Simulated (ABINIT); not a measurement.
# Run report: LiBe, positron calculation (part 1 of 2)

LiBe (4 atoms in the cell), computed with Kohn-Sham DFT of a periodic cell, PBEsol, JTH PAW PBE v2.0, no spin polarisation (ABINIT 10.8.3).

The structure derives from a Materials Project entry. The geometry was changed: volume scaled by 0.92.

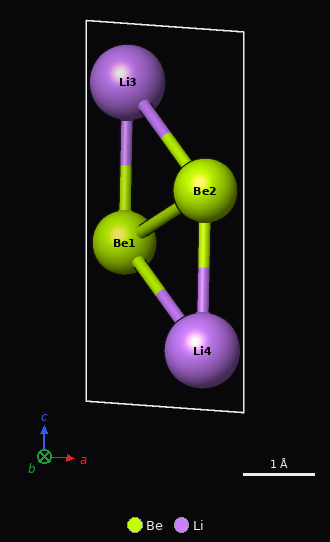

The structure as given in the input (ball-and-stick view of the cell of the calculation, along the b axis; atoms are numbered from 1 in the order of the input). An atom can appear more than once, as a periodic image.

Key numbers:

- outcome: converged
- space group (tolerance 0.01 Å): P2₁/m (11)
- electrons treated: 14
- free energy: −1204.0912 eV
- positron lifetime (one of the program's estimates): 205.1 ps
- Fermi energy: 2.840 eV
- gap on the k-point mesh: none (metallic)
- pressure: 2.21 GPa
- largest force (length of the vector): 0.097 eV/Å
- hardware: 1 thread of Arm Neoverse V1, 24 GiB of memory available, shared host
- wall time: 24 s
- peak memory: 0.09 GiB

Settings chosen away from the usual ones: k set to [10, 6, 5] (from [8, 5, 4]); diemac set to 5.0. Points of doubt noted for this run: cutoff too low for stress; PAW basis incomplete for positron.

Input file:
```
ndtset 2

pp_dirpath "./"
pseudos "Be.GGA_PBE-JTH.xml, Li.GGA_PBE-JTH.xml"

structure "poscar:POSCAR"
natom 4
chkprim 0
chksymtnons 0
tolsym 1.0e-6

ecut 435.382180 eV
pawecutdg 32.0

ixc -116133

nstep 80
diemac 5.0

iomode 3
prteig 0
prtebands 0
prtwf 0

kptopt1 1
ngkpt1 10 6 5
nshiftk1 1
shiftk1 0.0 0.0 0.0
nband1 11
occopt1 7
tsmear1 0.2 eV
tolvrs1 1.0e-10
prtden1 1

positron2 1
ixcpositron2 31
getden2 1
kptopt2 0
nkpt2 1
kpt2 0.0 0.0 0.0
nband2 1
occopt2 2
occ2 1.0
posocc2 1.0
toldfe2 1.0e-7
nline2 10
nnsclo2 2
optforces2 0
optstress2 0
prtden2 0
```

File POSCAR:
```
LiBe
1.0
    2.2330504781      0.0000000000      0.0000000000
    0.0000000000      3.5137426320      0.0000000000
   -0.3907302878      0.0000000000      5.3623937742
Be Li
2 2
Direct
    0.2435819200      0.7500000000      0.4238283600  Be
    0.7564180800      0.2500000000      0.5761716400  Be
    0.2631524400      0.7500000000      0.8451422600  Li
    0.7368475600      0.2500000000      0.1548577400  Li
```

Command:
```bash
abinit run.abi > log 2>&1
```

The program's output:
```
.Version 10.8.3 of ABINIT
 DATASET    1 : space group P2_1/m (# 11); Bravais mP (primitive monocl.)
================================================================================
 Values of the parameters that define the memory need for DATASET  1.
     intxc =       0    ionmov =       0      iscf =      17    lmnmax =       9
     lnmax =       5     mgfft =      40  mpssoang =       2    mqgrid =    3001
     natom =       4  nloc_mem =       2    nspden =       1   nspinor =       1
    nsppol =       1      nsym =       4    n1xccc =       1    ntypat =       2
    occopt =       7   xclevel =       2
       mpw =         884          nfft =       15360          nkpt =         104
 PAW method is used; the additional fine FFT grid is defined by:
   mgfftf=        54    nfftf =     46656
================================================================================
================================================================================

 DATASET    2 : space group P2_1/m (# 11); Bravais mP (primitive monocl.)
================================================================================
 Values of the parameters that define the memory need for DATASET  2.
     intxc =       0    ionmov =       0      iscf =      17    lmnmax =       9
     lnmax =       5     mgfft =      40  mpssoang =       2    mqgrid =    3001
     natom =       4  nloc_mem =       2    nspden =       1   nspinor =       1
    nsppol =       1      nsym =       4    n1xccc =       1    ntypat =       2
    occopt =       2   xclevel =       2
       mpw =         430          nfft =       15360          nkpt =           1
 PAW method is used; the additional fine FFT grid is defined by:
   mgfftf=        54    nfftf =     46656
================================================================================
================================================================================

--------------------------------------------------------------------------------
------------- Echo of variables that govern the present computation ------------
--------------------------------------------------------------------------------
 -outvars: echo values of preprocessed input variables --------
            acell      1.0000000000E+00  1.0000000000E+00  1.0000000000E+00 Bohr
              amu      9.01218200E+00  6.94100000E+00
          chkprim           0
      chksymtnons           0
           diemac      5.00000000E+00
             ecut      1.60000000E+01 Hartree
           getden1          0
           getden2          1
                       outvar_i_n : Printing only first  50 k-points.
              ixc     -116133
      ixcpositron1          1
      ixcpositron2         31
           jdtset        1    2
                       outvar_i_n : Printing only first  50 k-points.
           kptopt1          1
           kptopt2          0
         kptrlatt       10    0    0      0    6    0      0    0    5
          kptrlen1     3.98400675E+01
          kptrlen2     3.00000000E+01
            natom           4
            nband1         11
            nband2          1
           ndtset           2
            ngfft          16      24      40
          ngfftdg          24      36      54
             nkpt1        104
             nkpt2          1
            nline1          4
            nline2         10
           nnsclo1          0
           nnsclo2          2
            nstep          80
             nsym           4
           ntypat           2
                       prtocc : prtvol=0, do not print more k-points.
           occopt1          7
           occopt2          2
        optforces1          2
        optforces2          0
        optstress1          1
        optstress2          0
        pawecutdg      3.20000000E+01 Hartree
         positron1          0
         positron2          1
           prtden1          1
           prtden2          0
        prtebands           0
           prteig           0
            prtwf           0
            rprim      4.2198538289E+00  0.0000000000E+00  0.0000000000E+00
                       0.0000000000E+00  6.6400112514E+00  0.0000000000E+00
                      -7.3837323304E-01  0.0000000000E+00  1.0133455613E+01
           shiftk1     0.00000000E+00  0.00000000E+00  0.00000000E+00
           shiftk2     5.00000000E-01  5.00000000E-01  5.00000000E-01
          spgroup          11
           toldfe1     0.00000000E+00 Hartree
           toldfe2     1.00000000E-07 Hartree
           tolsym      1.00000000E-06
           tolvrs1     1.00000000E-10
           tolvrs2     0.00000000E+00
           tsmear1     7.34986444E-03 Hartree
           tsmear2     1.00000000E-02 Hartree
            typat      1  1  2  2
           useylm           1
                       outvars : Printing only first  50 k-points.
           xangst      3.7832814583E-01  2.6353069740E+00  2.2727345590E+00
                       1.4639920445E+00  8.7843565800E-01  3.0896592152E+00
                       2.5741000347E-01  2.6353069740E+00  4.5319855933E+00
                       1.5849101868E+00  8.7843565800E-01  8.3040818086E-01
            xcart      7.1493658134E-01  4.9800084386E+00  4.2948458734E+00
                       2.7665440146E+00  1.6600028129E+00  5.8386097391E+00
                       4.8643440863E-01  4.9800084386E+00  8.5642115780E+00
                       2.9950461873E+00  1.6600028129E+00  1.5692440345E+00
             xred      2.4358192000E-01  7.5000000000E-01  4.2382836000E-01
                       7.5641808000E-01  2.5000000000E-01  5.7617164000E-01
                       2.6315244000E-01  7.5000000000E-01  8.4514226000E-01
                       7.3684756000E-01  2.5000000000E-01  1.5485774000E-01
            znucl        4.00000    3.00000

================================================================================

 chkinp: Checking input parameters for consistency, jdtset=   1.

 chkinp: Checking input parameters for consistency, jdtset=   2.

================================================================================
== DATASET  1 ==================================================================

--- !DatasetInfo
iteration_state: {dtset: 1, }
dimensions: {natom: 4, nkpt: 104, mband: 11, nsppol: 1, nspinor: 1, nspden: 1, mpw: 884, }
cutoff_energies: {ecut:  16.0, pawecutdg:  32.0, }
electrons: {nelect:   1.40000000E+01, charge:   0.00000000E+00, occopt:   7.00000000E+00, tsmear:   7.34986444E-03, }
meta: {optdriver: 0, ionmov: 0, optcell: 0, iscf: 17, paral_kgb: 0, }
...

 Real(R)+Recip(G) space primitive vectors, cartesian coordinates (Bohr,Bohr^-1):
 R(1)=  4.2198538  0.0000000  0.0000000  G(1)=  0.2369750  0.0000000  0.0172672
 R(2)=  0.0000000  6.6400113  0.0000000  G(2)=  0.0000000  0.1506022  0.0000000
 R(3)= -0.7383732  0.0000000 10.1334556  G(3)=  0.0000000  0.0000000  0.0986830
 Unit cell volume ucvol=  2.8393818E+02 bohr^3
 Angles (23,13,12)=  9.00000000E+01  9.41674862E+01  9.00000000E+01 degrees

 Coarse grid specifications (used for wave-functions):

 getcut: wavevector=  0.0000  0.0000  0.0000  ngfft=  16  24  40
         ecut(hartree)=     16.000   => boxcut(ratio)=   2.00732

 Fine grid specifications (used for densities):

 getcut: wavevector=  0.0000  0.0000  0.0000  ngfft=  24  36  54
         ecut(hartree)=     32.000   => boxcut(ratio)=   2.08740

--- Pseudopotential description ------------------------------------------------
- pspini: atom type   1  psp file is ./Be.GGA_PBE-JTH.xml
 Pseudopotential format is: paw10
 basis_size (lnmax)=  4 (lmn_size=  8), orbitals=   0   0   1   1
 Spheres core radius: rc_sph= 1.60727588
 Shapefunction is SIN type: shapef(r)=[sin(pi*r/rshp)/(pi*r/rshp)]**2
 Radius for shape functions =  1.40108027
 Compensation charge density is not taken into account in XC energy/potential

- pspini: atom type   2  psp file is ./Li.GGA_PBE-JTH.xml
 Pseudopotential format is: paw10
 basis_size (lnmax)=  5 (lmn_size=  9), orbitals=   0   0   0   1   1
 Spheres core radius: rc_sph= 1.60264751
 Shapefunction is BESSEL type: shapef(r,l)=aa(1,l)*jl(q(1,l)*r)+aa(2,l)*jl(q(2,l)*r)
 Radius for shape functions =  1.30023672
 Compensation charge density is not taken into account in XC energy/potential

   2.72491612E+02                                ecore*ucvol(ha*bohr**3)
--------------------------------------------------------------------------------

================================================================================

--- !BeginCycle
iteration_state: {dtset: 1, }
solver: {iscf: 17, nstep: 80, nline: 4, wfoptalg: 10, }
tolerances: {tolvrs: 1.00E-10, }
...

     iter   Etot(hartree)      deltaE(h)  residm     nres2
 ETOT  1  -44.092832552960    -4.409E+01 4.299E+00 1.081E+00
 ETOT  2  -44.249738579379    -1.569E-01 2.513E-02 1.223E-01
 ETOT  3  -44.249553023024     1.856E-04 1.520E-02 3.851E-02
 ETOT  4  -44.249539165151     1.386E-05 2.072E-03 1.501E-04
 ETOT  5  -44.249536277944     2.887E-06 5.151E-02 9.083E-06
 ETOT  6  -44.249536249020     2.892E-08 1.010E-03 6.734E-07
 ETOT  7  -44.249536245803     3.217E-09 6.279E-04 5.645E-08
 ETOT  8  -44.249536245581     2.219E-10 3.132E-04 2.502E-09
 ETOT  9  -44.249536245576     4.412E-12 3.623E-04 6.142E-11

 At SCF step    9       nres2   =  6.14E-11 < tolvrs=  1.00E-10 =>converged.

 Cartesian components of stress tensor (hartree/bohr^3)
  sigma(1 1)= -1.19917272E-04  sigma(3 2)=  0.00000000E+00
  sigma(2 2)= -7.54881359E-05  sigma(3 1)=  8.50217343E-06
  sigma(3 3)= -2.99510153E-05  sigma(2 1)=  0.00000000E+00

--- !ResultsGS
iteration_state: {dtset: 1, }
comment   : Summary of ground state results
lattice_vectors:
- [  4.2198538,   0.0000000,   0.0000000, ]
- [  0.0000000,   6.6400113,   0.0000000, ]
- [ -0.7383732,   0.0000000,  10.1334556, ]
lattice_lengths: [   4.21985,    6.64001,   10.16032, ]
lattice_angles: [ 90.000,  94.167,  90.000, ] # degrees, (23, 13, 12)
lattice_volume:   2.8393818E+02
convergence: {deltae:  4.412E-12, res2:  6.142E-11, residm:  3.623E-04, diffor: null, }
etotal    :  -4.42495362E+01
entropy   :   0.00000000E+00
fermie    :   1.04355761E-01
cartesian_stress_tensor: # hartree/bohr^3
- [ -1.19917272E-04,   0.00000000E+00,   8.50217343E-06, ]
- [  0.00000000E+00,  -7.54881359E-05,   0.00000000E+00, ]
- [  8.50217343E-06,   0.00000000E+00,  -2.99510153E-05, ]
pressure_GPa:   2.2101E+00
xred      :
- [  2.4358E-01,   7.5000E-01,   4.2383E-01, Be]
- [  7.5642E-01,   2.5000E-01,   5.7617E-01, Be]
- [  2.6315E-01,   7.5000E-01,   8.4514E-01, Li]
- [  7.3685E-01,   2.5000E-01,   1.5486E-01, Li]
cartesian_forces: # hartree/bohr
- [  3.43096169E-05,  -5.21550227E-29,  -1.89484828E-03, ]
- [ -3.43096169E-05,  -8.68458350E-29,   1.89484828E-03, ]
- [  6.07955067E-05,  -5.21550227E-29,   1.20932411E-03, ]
- [ -6.07955067E-05,   1.91155880E-28,  -1.20932411E-03, ]
force_length_stats: {min:   1.21085131E-03, max:   1.89515887E-03, mean:   1.55300509E-03, }
...

 Integrated electronic density in atomic spheres:
 ------------------------------------------------
 Atom  Sphere_radius  Integrated_density
    1        1.60728          2.57132473
    2        1.60728          2.57132473
    3        1.60265          2.11955763
    4        1.60265          2.11955763

================================================================================

 ----iterations are completed or convergence reached----
```
